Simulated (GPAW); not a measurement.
## AlRu: plasmons and their dispersion

Aim: the loss function of AlRu against energy and momentum transfer, as electron energy-loss or inelastic X-ray scattering sees it.

Program: GPAW 26.7.0. Level of theory: DFT, PBE, plane-wave PAW (GPAW data sets), scalar-relativistic, RPA, finite momentum transfer. Results are calculated unless marked as measured.

## 1. Starting point

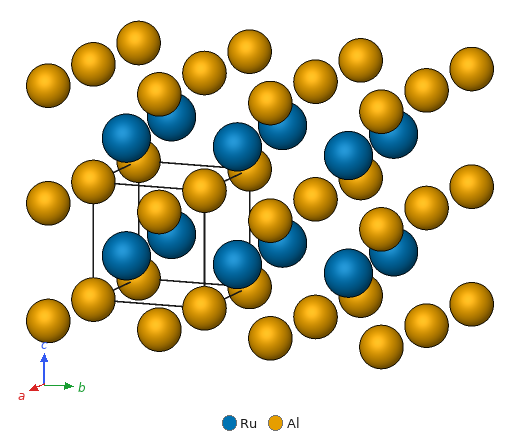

Start, viewed slightly off an axis; ruthenium blue, aluminium orange. 2×3×2 cells are drawn. Some periodic images of atoms are drawn too.

As a file:

```xyz
2
Lattice="2.9916 0.0000 0.0000 0.0000 2.9916 0.0000 0.0000 0.0000 2.9916" Properties=species:S:1:pos:R:3 pbc="T T T"
Ru    1.4958    1.4958    1.4958
Al    0.0000    0.0000    0.0000
```

## 2. Bands for the response

At the fixed density, many empty bands are solved on the mesh of the response, since the spectrum sums over them.

This step: DFT, PBE, plane-wave PAW (GPAW data sets), scalar-relativistic, bands at fixed density (GPAW 26.7.0).

Input file nscf.py:

```python
from ase.dft.bandgap import bandgap
from gpaw import GPAW, FermiDirac

calc = GPAW('gs.gpw').fixed_density(kpts={'size': (15, 15, 15), 'gamma': True}, nbands=38, convergence={'bands': 32},
                                    occupations=FermiDirac(0.05), txt='nscf.txt')
print('gap (eV)', bandgap(calc, output=None)[0])
print('direct gap (eV)', bandgap(calc, direct=True, output=None)[0])
print('top band over the Fermi level (eV)', min(calc.get_eigenvalues(kpt=k)[31] for k in range(len(calc.get_ibz_k_points()))) - calc.get_fermi_level())
calc.write('full.gpw', mode='all')
```

Run with:

```sh
OMP_NUM_THREADS=1 python nscf.py
```

Numbers of over 12 decimals in the logs are rounded to 6 here.

Log:

```text
Diagonalizing LCAO Hamiltonian
Converting LCAO to pw mode
convergence criteria:
- Maximum integral of absolute [eigenst]ate change: 4e-08 eV^2 / valence electron
maximum number of iterations: 150

SCF iterations
|iter     |      energy | eigst |  dens |
|iter:   1||             | +3.35 |       |
|iter:   2||             | +1.51 |       |
|iter:   3||             | +0.14 |       |
[...]
|iter:   9||             | -6.03 |       |
|iter:  10||             | -6.80 |       |
|iter:  11||             | -7.46c|       |
SCF steps: 11
  __  _  _
 | _ |_)|_||  |
 |__||  | ||/\| - 26.7.0

Versions:
  Python: 3.12.14
  ASE:    3.29.0
  Numpy:  2.5.5
  Scipy:  1.18.1
  Libxc:  7.0.0

Input parameters:
  mode=PW(ecut=500.0),
  convergence={'bands': 32},
  gpts=array([16, 16, 16]),
  kpts=MonkhorstPack(size=(15, 15, 15), gamma=True),
  maxiter=150,
  nbands=38,
  occupations=Occupations(name='fermi-dirac', width=0.05, fixmagmom=False),
  parallel={},
  xc=XC(name='PBE')

--- standard output ---
gap (eV) 0.0
direct gap (eV) 0.0
top band over the Fermi level (eV) 37.694467
```

The job ended after 39 s (1 thread of Arm Neoverse V2, shared host; peak memory 0.2 GiB).

## 3. Loss at finite momentum

At finite momentum transfer the loss function −Im 1/ε shows plasmons and single-particle transitions.

This step: DFT, PBE, plane-wave PAW (GPAW data sets), scalar-relativistic, RPA, finite momentum transfer (GPAW 26.7.0).

Input file eels.py:

```python
import numpy as np
from gpaw.response.df import DielectricFunction

df = DielectricFunction('full.gpw', frequencies={'type': 'nonlinear', 'domega0': 0.03, 'omega2': 8},
                        ecut=50,
                        eta=0.15,
                        nbands=32,
                        txt='df.txt')
for i, q_c in enumerate([[0.0666666667, 0.0000000000, 0.0000000000], [0.1333333333, 0.0000000000, 0.0000000000], [0.2000000000, 0.0000000000, 0.0000000000], [0.2666666667, 0.0000000000, 0.0000000000], [0.3333333333, 0.0000000000, 0.0000000000], [0.4000000000, 0.0000000000, 0.0000000000]]):
    df.get_eels_spectrum(xc='RPA', q_c=np.array(q_c), filename=f'eels_{i}.csv')
```

Run with:

```sh
OMP_NUM_THREADS=1 python eels.py
```

Log:

```text
Using integrator: PointIntegrator
NonLinearFrequencyDescriptor(from 0.000 to 116.147 eV, 553 points)
Nonperiodic BCs:  [False False False]
Using integrator: PointIntegrator
NonLinearFrequencyDescriptor(from 0.000 to 116.147 eV, 553 points)
Nonperiodic BCs:  [False False False]
Using integrator: PointIntegrator

Calculating chi0 body with:
    Ground state adapter containing:
    Number of spins: 1
    Number of kpoints: 3375
    Number of irreducible kpoints: 120
    Number of completely occupied states: 7
    Number of partially occupied states: 10

    Linear response parametrization:
    q_c: [0.0666666667, 0.0, 0.0]
    Number of frequency points: 553
    Planewave cutoff: 50.0
    Number of bands: 32
    Number of planewaves: 23
    Broadening (eta): 0.15

Integrating chi0 body.

Symmetries of q_c:
    Direct symmetries (Uq -> q): 8
    Indirect symmetries (TUq -> q): 0
In total 8 allowed symmetries.

540 groups of equivalent kpoints. 84.0% reduction.

Integral kind: spectral function
```

Wall time 48 s (1 thread); peak memory 0.24 GiB.

Read-outs, printed or worked out from the files:

| Item | Value |
| --- | --- |
| centre of weight of the strongest loss peak in the window | 23.30 eV |

The loss function −Im 1/ε(q,E) has structure finer than the step of the table below, so its rows give means over 2.5 eV, whole bins alone (the curve runs from 0 to 36 eV). Peaks (eV: height): q = 0.14 Å⁻¹ 22.44: 2.61; q = 0.28 Å⁻¹ 22.87: 2.58; q = 0.42 Å⁻¹ 23.01: 2.21; q = 0.56 Å⁻¹ 24.66: 1.98; q = 0.70 Å⁻¹ 25.45: 1.87.

The momentum lies along (1.00, 0.00, 0.00); sum at mesh points, not converged in k. The loss function −Im 1/ε(q,E) by energy loss; means over each step:

```
energy loss (eV)  q = 0.14 Å⁻¹  q = 0.28 Å⁻¹  q = 0.42 Å⁻¹  q = 0.56 Å⁻¹  q = 0.70 Å⁻¹  q = 0.84 Å⁻¹
             2.5        0.0803        0.0665        0.0568        0.0544        0.0522        0.0489
             5.0         0.148         0.138         0.124         0.104        0.0888        0.0810
             7.5         0.120         0.124         0.127         0.131         0.127         0.120
            10.0         0.130         0.130         0.128         0.122         0.121         0.123
            12.5         0.232         0.229         0.230         0.232         0.230         0.229
            15.0         0.422         0.433         0.454         0.482         0.503         0.520
            17.5         0.880         0.907         0.932         0.922         0.910         0.890
            20.0          1.50          1.45          1.38          1.32          1.23          1.11
            22.5          2.37          2.21          1.97          1.71          1.48          1.30
            25.0          2.01          1.97          1.94          1.85          1.72          1.58
            27.5          1.21          1.26          1.29          1.29          1.24          1.16
            30.0         0.754         0.759         0.780         0.825         0.857         0.848
            32.5         0.444         0.461         0.490         0.533         0.606         0.690
```

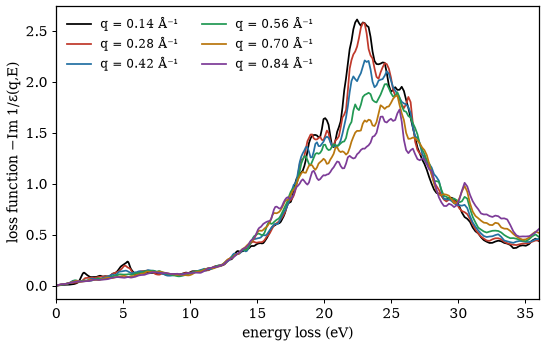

Loss function −Im 1/ε(q,E), plotted against energy loss.

## 4. Outcome

* centre of weight of the strongest loss peak in the window (loss at finite momentum, q = 0.14 per Å): 23.3 eV

At q = 0.14 Å⁻¹ the loss function has distinct maxima near 5.3 eV, 20.0 eV and 22.4 eV. Loss at finite momentum: the centre of weight of the main loss peak, taken over the points above half height, moves from 23.3 eV at q = 0.14 Å⁻¹ to 23.5 eV at 0.42 Å⁻¹. Heights and fine structure depend on the k-mesh and the broadening typed. The window ends at 36 eV, and stronger loss can lie above it. 

[Machine, clock and banner lines and Python warnings are left out of the logs.]

[Logs are printed without paths, hosts, clocks, repeated set-up lines and the standing remarks that a program may print on its own settings, such as how far it seeks lower states.]

[Hosts, paths, dates, database ids (printed as entryN), source tags and the programs' standing remarks are cut or masked in the printed files.]
